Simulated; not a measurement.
# CrI2: which magnetic order is lowest, part 2 of 2

A self-consistent run ends on one state, which hangs on the start. Several orders of CrI2 are therefore started and their energies compared.

Plane-wave spin-polarised DFT; first run at PBEsol with U = 3.5 eV on Cr d; each input names its own settings.

So far, largest site moment (μB): step 2 (start 1: ferro ++) 3.77; step 3 (run 2 (antiferro q=(0,1/2,0) +−+−)) 3.75.

In doubt: couplings from runs with rigid moments are approximate, which bears on exchange couplings and what follows from them.

### Step 4. Start 3: antiferro q=(1/2,1/2,0) +−+−

Level of this step: PBEsol with U = 3.5 eV on Cr d; plane-wave spin-polarised DFT, collinear, default PAW files, self-consistent single point.

The density is converged from the given moments; the state reached depends on that start.

The shells start from the occupation matrices of the lowest run so far, in the hope that the orders share one orbital state.

This order needs a doubled cell of 12 atoms.

This run holds the same structure in another cell (a 4.480 → 8.960 Å, b 8.960 → 3.951 Å, γ 127.7 → 63.8°).

Input file input.yaml:

```yaml
crystal:
  lattice:
    - [3.951162, -8.041866, 0.0]
    - [3.951162, 0.0, 0.0]
    - [0.0, 0.0, 14.657472]
  atoms:
    - { symbol: Cr, position: [0.295347, 0.204653, 0.123586], spin: 3.0 }
    - { symbol: Cr, position: [0.795347, 0.204653, 0.123586], spin: -3.0 }
    - { symbol: Cr, position: [0.704653, 0.795347, 0.623586], spin: 3.0 }
    - { symbol: Cr, position: [0.204653, 0.795347, 0.623586], spin: -3.0 }
    - { symbol: I, position: [0.708901, 0.791099, 0.243408] }
    - { symbol: I, position: [0.208901, 0.791099, 0.243408] }
    - { symbol: I, position: [0.291099, 0.208901, 0.743408] }
    - { symbol: I, position: [0.791099, 0.208901, 0.743408] }
    - { symbol: I, position: [0.086805, 0.413195, 0.512006] }
    - { symbol: I, position: [0.586805, 0.413195, 0.512006] }
    - { symbol: I, position: [0.913195, 0.586805, 0.012006] }
    - { symbol: I, position: [0.413195, 0.586805, 0.012006] }
magnetization:
  spin_polarized: true
kpoints:
  mp_grid: { grid: [5, 10, 2] }
hamiltonian:
  xc: pbesol
  hubbard:
    occupation_matrices:
      a0_more:
        matrix:
          - [0.994, 0.0, 0.002, -0.0007, 0.0]
          - [0.0, 0.5638, 0.0, 0.0, 0.2063]
          - [0.002, 0.0, 0.9905, 0.0048, 0.0]
          - [-0.0007, 0.0, 0.0048, 0.9895, 0.0]
          - [0.0, 0.2063, 0.0, 0.0, 0.8971]
      a0_less:
        matrix:
          - [0.0314, 0.0, -0.0047, -0.0028, 0.0]
          - [0.0, 0.1465, 0.0, 0.0, -0.0572]
          - [-0.0047, 0.0, 0.0349, -0.0058, 0.0]
          - [-0.0028, 0.0, -0.0058, 0.0395, 0.0]
          - [0.0, -0.0572, 0.0, 0.0, 0.0564]
      a1_more:
        matrix:
          - [0.994, 0.0, -0.002, -0.0007, 0.0]
          - [0.0, 0.5638, 0.0, 0.0, -0.2063]
          - [-0.002, 0.0, 0.9905, -0.0048, 0.0]
          - [-0.0007, 0.0, -0.0048, 0.9895, 0.0]
          - [0.0, -0.2063, 0.0, 0.0, 0.8971]
      a1_less:
        matrix:
          - [0.0314, 0.0, 0.0047, -0.0028, 0.0]
          - [0.0, 0.1465, 0.0, 0.0, 0.0572]
          - [0.0047, 0.0, 0.0349, 0.0058, 0.0]
          - [-0.0028, 0.0, 0.0058, 0.0395, 0.0]
          - [0.0, 0.0572, 0.0, 0.0, 0.0564]
    sites:
      - { site: 0, l: d, u_eff: 3.5, starting_ns: [{ spin: up, occupation_matrix: a0_more }, { spin: down, occupation_matrix: a0_less }] }
      - { site: 1, l: d, u_eff: 3.5, starting_ns: [{ spin: up, occupation_matrix: a0_less }, { spin: down, occupation_matrix: a0_more }] }
      - { site: 2, l: d, u_eff: 3.5, starting_ns: [{ spin: up, occupation_matrix: a1_more }, { spin: down, occupation_matrix: a1_less }] }
      - { site: 3, l: d, u_eff: 3.5, starting_ns: [{ spin: up, occupation_matrix: a1_less }, { spin: down, occupation_matrix: a1_more }] }
    projectors: ortho-atomic
scf:
  occupations: { method: fermi_dirac, width: 0.05 }
  lower_state_search: "off"
checkpoint:
  write: ground.run
  compress: false
  write_wavefunctions: false
  write_every: 100000
```

Launch:

```console
dft run input.yaml --threads 4 --pin off --max-ram 15360MiB --backend cpu --events-out ev --progress --plain --runs-dir out
```

Numbers of over 12 decimals in the logs are rounded to 6 here.

The program printed:

```text
[...]
Crystal: 12 atoms, lattice volume = 465.737 Å³
Basis set: ecut = 420 eV, 9111 PW (Γ)
Bands: 123, of which v1, the nominal top of the filled ones, is band 96 counted from 1 (95 counted from 0)
Symmetry: 4 space group operations
[...]
k-points: 36 of 100
[...]
Starting moments: Σ|m| = 12 μB on 4 of 12 sites
[...]
Free energy (F): -72852.726191 eV
[...]
Internal energy: -72852.726191 eV  (E = F + TS)
E sigma→0 (E₀):  -72852.726191 eV
Entropy (-TS):   -0.000000 eV (-0.000 meV/atom)
Fermi energy:    5.032445 eV
[...]
--- Specified on-site occupations, and those of the state reported ---
  electrons in the specified blocks: 18.9744 specified, 18.9820 found
[...]
Occupation matrices written to <dir>
[key lines of the parts left out:]
SCF converged after 12 iterations
Magnetization: 0.0000 μB (96.0000 up, 96.0000 down)
```

Elapsed: 85 s, on 4 threads of Arm Neoverse V1, shared host; peak memory 3.3 GiB.

Site moment by atom:

```
atom  site moment (μB)
 Cr1              3.77
 Cr2             -3.77
 Cr3              3.77
 Cr4             -3.77
  I5              0.10
  I6             -0.10
  I7              0.10
  I8             -0.10
  I9              0.10
 I10             -0.10
 I11              0.10
 I12             -0.10
```

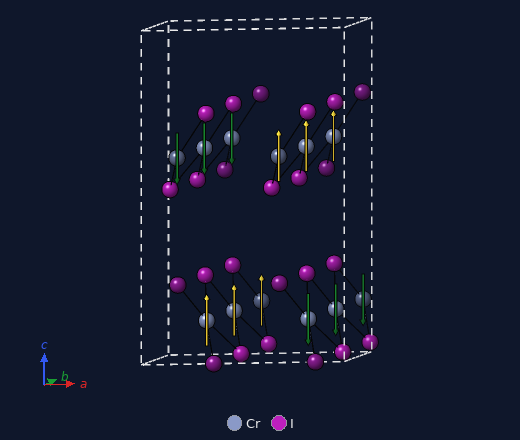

Site moment as arrows, the longest 3.77 μB. Up and down stand for the sign. Arrows give size and sign along the axis of quantisation, drawn up and down the page. The two directions have two colours. 1×2×1 cells are drawn. Some periodic images of atoms are drawn too.

The run ends antiferromagnetic, with moments up to 3.77 μB, 1.38 meV an atom below the first run in free energy.

### Step 5. Start 4: ferro ++

A self-consistent run from these starting moments shows which magnetic state they lead to.

The same order again, its shells started from the orbital state of the lowest run.

Input file input.yaml:

```yaml
crystal:
  lattice:
    - [1.975581, -4.020933, 0.0]
    - [1.975581, 4.020933, 0.0]
    - [0.0, 0.0, 14.657472]
  atoms:
    - { symbol: Cr, position: [0.795347, 0.204653, 0.123586], spin: 3.0 }
    - { symbol: Cr, position: [0.204653, 0.795347, 0.623586], spin: 3.0 }
    - { symbol: I, position: [0.208901, 0.791099, 0.243408] }
    - { symbol: I, position: [0.791099, 0.208901, 0.743408] }
    - { symbol: I, position: [0.586805, 0.413195, 0.512006] }
    - { symbol: I, position: [0.413195, 0.586805, 0.012006] }
magnetization:
  spin_polarized: true
kpoints:
  mp_grid: { grid: [10, 10, 2] }
hamiltonian:
  xc: pbesol
  hubbard:
    occupation_matrices:
      a0_more:
        matrix:
          - [0.9941, 0.0, 0.0019, -0.0006, 0.0]
          - [0.0, 0.5647, 0.0, 0.0, 0.2069]
          - [0.0019, 0.0, 0.9901, 0.005, 0.0]
          - [-0.0006, 0.0, 0.005, 0.9893, 0.0]
          - [0.0, 0.2069, 0.0, 0.0, 0.8964]
      a0_less:
        matrix:
          - [0.0313, 0.0, -0.0043, -0.0032, 0.0]
          - [0.0, 0.1467, 0.0, 0.0, -0.0569]
          - [-0.0043, 0.0, 0.0368, -0.0066, 0.0]
          - [-0.0032, 0.0, -0.0066, 0.0396, 0.0]
          - [0.0, -0.0569, 0.0, 0.0, 0.0566]
      a1_more:
        matrix:
          - [0.9941, 0.0, -0.0019, -0.0006, 0.0]
          - [0.0, 0.5647, 0.0, 0.0, -0.2069]
          - [-0.0019, 0.0, 0.9901, -0.005, 0.0]
          - [-0.0006, 0.0, -0.005, 0.9893, 0.0]
          - [0.0, -0.2069, 0.0, 0.0, 0.8964]
      a1_less:
        matrix:
          - [0.0313, 0.0, 0.0043, -0.0032, 0.0]
          - [0.0, 0.1467, 0.0, 0.0, 0.0569]
          - [0.0043, 0.0, 0.0368, 0.0066, 0.0]
          - [-0.0032, 0.0, 0.0066, 0.0396, 0.0]
          - [0.0, 0.0569, 0.0, 0.0, 0.0566]
    sites:
      - { site: 0, l: d, u_eff: 3.5, starting_ns: [{ spin: up, occupation_matrix: a0_more }, { spin: down, occupation_matrix: a0_less }] }
      - { site: 1, l: d, u_eff: 3.5, starting_ns: [{ spin: up, occupation_matrix: a1_more }, { spin: down, occupation_matrix: a1_less }] }
    projectors: ortho-atomic
scf:
  occupations: { method: fermi_dirac, width: 0.05 }
  lower_state_search: "off"
checkpoint:
  write: ground.run
  compress: false
  write_wavefunctions: false
  write_every: 100000
```

The program printed:

```text
[...]
Crystal: 6 atoms, lattice volume = 232.869 Å³
Basis set: ecut = 420 eV, 4587 PW (Γ)
Bands: 62, of which v1, the nominal top of the filled ones, is band 48 counted from 1 (47 counted from 0)
Symmetry: 4 space group operations
[...]
k-points: 62 of 200
[...]
Starting moments: Σ|m| = 6 μB on 2 of 6 sites
[...]
Free energy (F): -36426.354832 eV
[...]
Internal energy: -36426.354831 eV  (E = F + TS)
E sigma→0 (E₀):  -36426.354831 eV
Entropy (-TS):   -0.000001 eV (-0.000 meV/atom)
Fermi energy:    5.151036 eV
[...]
--- Specified on-site occupations, and those of the state reported ---
  electrons in the specified blocks: 9.4912 specified, 9.4873 found
[...]
Occupation matrices written to <dir>
[key lines of the parts left out:]
SCF converged after 14 iterations
Magnetization: 8.0000 μB (52.0000 up, 44.0000 down)
```

Wall time 64 s (4 threads); peak memory 1.6 GiB; 4.2 min of CPU time.

The run ends ferromagnetic, with moments up to 3.77 μB.

It ends on the same state as the earlier run of this order.

### Step 6. Start 5: antiferro q=(0,1/2,0) +−+−

The same order again, its shells started from the orbital state of the lowest run.

Changes to input.yaml since step 5:

```diff
@@ -3,11 +3,17 @@
     - [1.975581, -4.020933, 0.0]
-    - [1.975581, 4.020933, 0.0]
+    - [3.951162, 8.041866, 0.0]
     - [0.0, 0.0, 14.657472]
   atoms:
-    - { symbol: Cr, position: [0.795347, 0.204653, 0.123586], spin: 3.0 }
-    - { symbol: Cr, position: [0.204653, 0.795347, 0.623586], spin: 3.0 }
-    - { symbol: I, position: [0.208901, 0.791099, 0.243408] }
-    - { symbol: I, position: [0.791099, 0.208901, 0.743408] }
-    - { symbol: I, position: [0.586805, 0.413195, 0.512006] }
-    - { symbol: I, position: [0.413195, 0.586805, 0.012006] }
+    - { symbol: Cr, position: [0.795347, 0.1023265, 0.123586], spin: 3.0 }
+    - { symbol: Cr, position: [0.795347, 0.6023265, 0.123586], spin: -3.0 }
+    - { symbol: Cr, position: [0.204653, 0.3976735, 0.623586], spin: 3.0 }
+    - { symbol: Cr, position: [0.204653, 0.8976735, 0.623586], spin: -3.0 }
+    - { symbol: I, position: [0.208901, 0.3955495, 0.243408] }
+    - { symbol: I, position: [0.208901, 0.8955495, 0.243408] }
+    - { symbol: I, position: [0.791099, 0.1044505, 0.743408] }
+    - { symbol: I, position: [0.791099, 0.6044505, 0.743408] }
+    - { symbol: I, position: [0.586805, 0.2065975, 0.512006] }
+    - { symbol: I, position: [0.586805, 0.7065975, 0.512006] }
+    - { symbol: I, position: [0.413195, 0.2934025, 0.012006] }
+    - { symbol: I, position: [0.413195, 0.7934025, 0.012006] }
 magnetization:
@@ -15,3 +21,3 @@
 kpoints:
-  mp_grid: { grid: [10, 10, 2] }
+  mp_grid: { grid: [10, 5, 2] }
 hamiltonian:
@@ -50,3 +56,5 @@
       - { site: 0, l: d, u_eff: 3.5, starting_ns: [{ spin: up, occupation_matrix: a0_more }, { spin: down, occupation_matrix: a0_less }] }
-      - { site: 1, l: d, u_eff: 3.5, starting_ns: [{ spin: up, occupation_matrix: a1_more }, { spin: down, occupation_matrix: a1_less }] }
+      - { site: 1, l: d, u_eff: 3.5, starting_ns: [{ spin: up, occupation_matrix: a0_less }, { spin: down, occupation_matrix: a0_more }] }
+      - { site: 2, l: d, u_eff: 3.5, starting_ns: [{ spin: up, occupation_matrix: a1_more }, { spin: down, occupation_matrix: a1_less }] }
+      - { site: 3, l: d, u_eff: 3.5, starting_ns: [{ spin: up, occupation_matrix: a1_less }, { spin: down, occupation_matrix: a1_more }] }
     projectors: ortho-atomic
```

The program printed:

```text
[...]
Crystal: 12 atoms, lattice volume = 465.737 Å³
Basis set: ecut = 420 eV, 9115 PW (Γ)
Bands: 123, of which v1, the nominal top of the filled ones, is band 96 counted from 1 (95 counted from 0)
Symmetry: 2 space group operations
[...]
k-points: 52 of 100
[...]
Starting moments: Σ|m| = 12 μB on 4 of 12 sites
[...]
Free energy (F): -72852.666453 eV
[...]
Internal energy: -72852.666453 eV  (E = F + TS)
E sigma→0 (E₀):  -72852.666453 eV
Entropy (-TS):   -0.000000 eV (-0.000 meV/atom)
Fermi energy:    5.044383 eV
[...]
--- Specified on-site occupations, and those of the state reported ---
  electrons in the specified blocks: 18.9824 specified, 18.9836 found
[...]
Occupation matrices written to <dir>
[key lines of the parts left out:]
SCF converged after 13 iterations
Magnetization: 0.0000 μB (96.0000 up, 96.0000 down)
```

Run time: 2 min. Hardware: 4 threads; peak memory 4.2 GiB.

The run ends antiferromagnetic, with moments up to 3.75 μB, 3.60 meV an atom above the first run in free energy.

It ends on the same state as the earlier run of this order.

### Step 7. Ranking

Lowest of the starts tried; no proof of the ground state. Ranking, by row:

```
                 typed order        final state  order kept  energy over the lowest (meV an atom)  energy (meV a magnetic atom)  largest moment (μB)  net moment (μB a cell)  atoms
antiferro q=(1/2,1/2,0) +-+-  antiferromagnetic         yes                                     0                             0                3.769                       0     12
                    ferro ++      ferromagnetic         yes                                 1.377                         4.132                3.772                       8      6
  antiferro q=(0,1/2,0) +-+-  antiferromagnetic         yes                                 4.978                         14.94                3.754                       0     12
```

### Step 8. Check by the couplings

Couplings from a run on the lowest state (rigid moments), the nearest shells, then any above a tenth of the largest J:

```
 pair  distance (Å)  mean J (meV)  range within the shell (meV)
Cr–Cr          3.95          2.23                             0
Cr–Cr          4.48        -0.538                             0
Cr–Cr          7.16        0.0377                             0
Cr–Cr          7.63       0.00962                             0
Cr–Cr          7.90         -1.04                             0
Cr–Cr          8.03        4.4e-4                         0.025
Cr–Cr          8.73      -0.00212                             0
Cr–Cr          8.95        0.0336                         0.049
```

With E = −Σ J e·e over ordered pairs, summed pair by pair out to 11.85 Å, the orders cost (meV a magnetic atom):

```
                 typed order  self-consistent  from the couplings
antiferro q=(1/2,1/2,0) +-+-              0.0                 0.0
                    ferro ++              4.1                 4.1
  antiferro q=(0,1/2,0) +-+-             14.9                11.1
```

### Step 9. Outcome

```
lowest state found                : antiferromagnetic (typed antiferro q=(1/2,1/2,0) +−+−)
largest site moment in that state : 3.77 μB
net moment a cell in that state   : 0 μB
next state                        : ferromagnetic, 4.13 meV a magnetic atom higher
```

What this shows: Of the runs that finished, the antiferromagnetic state from the start «antiferro q=(1/2,1/2,0) +−+−» lies lowest, with moments up to 3.77 μB, 4.1 meV a magnetic atom below the next, a ferromagnetic state. The moments on Cr change by no more than 1 % between the orders, so they keep their size. A coupling run on the lowest state with moments reads a negative rotation (-1.7 meV a cell at q = (0.00, 0.10, 0.00) of its cell, a point of a coarse mesh), so another order, collinear or not, may lie lower; for orders in the ranking the self-consistent energies outweigh this reading. The couplings rank the orders as the self-consistent runs do; the largest miss is 3.86 meV, on an order at 14.9 meV.

What this leaves open: Only 3 distinct collinear end states were compared; further patterns, canted and longer-period orders are not in the ranking. The cell is a computed entry of a database, at its computed volume; whether it is the phase that this substance takes at low temperature was not checked, so the results belong to this structure alone. The program's own search for lower states was off in the run that this rests on.

[Logs and program files are shortened in this print: banners, set-up blocks, solver, clock and traceback lines can be left out without a mark of their own.]

[Logs are printed without paths, hosts, clocks, repeated set-up lines and the standing remarks that a program may print on its own settings, such as how far it seeks lower states.]

[Hosts, paths, dates, database ids (printed as entryN), source tags and the programs' standing remarks are cut or masked in the printed files.]

[Where a cell is said to come from a database of computed structures, the database is the Materials Project.]
